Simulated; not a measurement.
# Charge states of H_F in LiF

H on an F site (H_F) in LiF (Fm3̄m), in a supercell of 54 atoms, by PBEsol. Formation energies are given with chemical potentials of the pure elements. For F that is the F-rich limit. Other conditions shift all charge states alike, by an amount that depends on the compounds of H too. Each straight piece belongs to one charge state, whose charge is the slope; dots mark the transition levels.

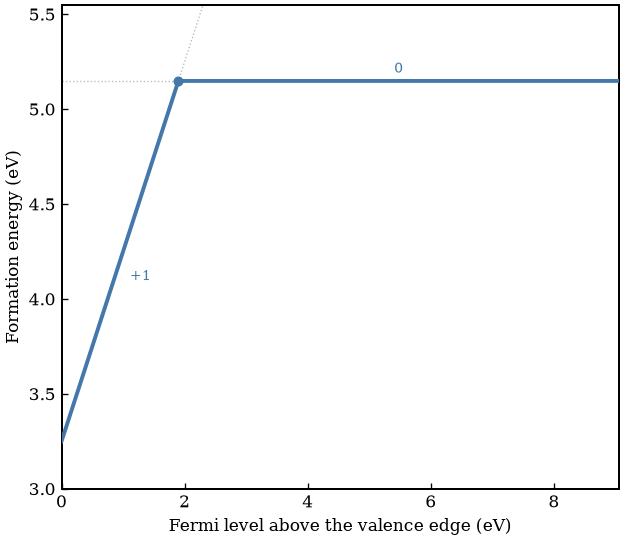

From the valence edge to the conduction edge the lowest charge state goes +1 → 0. The transition level is ε(+1/0) = 1.90 eV above the valence edge.

| charge state | formation energy at the valence edge (eV) | at the conduction edge (eV) |
| --- | --- | --- |
| +1 | 3.25 | 12.31 |
| 0 | 5.15 | 5.15 |

Charge states from +1 to −1 were run. In charge state −1 carriers would sit in a band of the host, so it is left out. The corrections for finite cell size reach 0.15 eV. PBEsol gives a gap of 9.06 eV, probably less than the measured one, and it can misplace deep levels by an eV or more. H is taken from the pure element. If one of its compounds is more stable under these conditions, the defect costs more, by the same amount in every charge state.

Unless a measurement is named, the values are calculated.

Measured cost of this study's runs, whether or not they are used above, all on 4 threads of Arm Neoverse V1, shared host:

| run | level | formula | atoms | charge | k-mesh | cutoff | runs | wall time |
| --- | --- | --- | --- | --- | --- | --- | --- | --- |
| relaxation of atoms | PBEsol, spin-polarised | Li27HF26 | 54 | -1 | 1×1×1 | 420 eV | 1 | 28 s |
| relaxation of atoms | PBEsol | Li27HF26 | 54 | 0 | 1×1×1 | 420 eV | 1 | 13 s |
| relaxation of atoms | PBEsol, spin-polarised | Li27HF26 | 54 | +1 | 1×1×1 | 420 eV | 1 | 32 s |
| SCF and bands | PBEsol | LiF | 2 | 0 | 3×3×3 | 420 eV | 1 | 0.61 s |
| SCF and fields at the nuclei, from a saved state | PBEsol, spin-polarised | Li27HF26 | 54 | -1 | 2×2×2 | 420 eV | 1 | 65 s |
| SCF, from a saved state | PBEsol | Li27HF26 | 54 | 0 | 2×2×2 | 420 eV | 3 | 21 to 27 s each |
| SCF and fields at the nuclei, from a saved state | PBEsol, spin-polarised | Li27HF26 | 54 | +1 | 2×2×2 | 420 eV | 1 | 57 s |
| SCF and bands | PBEsol | LiF | 2 | 0 | 6×6×6 | 420 eV | 1 | 0.67 s |
| place-levels (post-processing) | PBEsol | Li27HF26 | 54 | 0 | – | – | 1 | 0.33 s |

Each time is that of one step. Some steps read the files of earlier runs, which need not all be listed here.
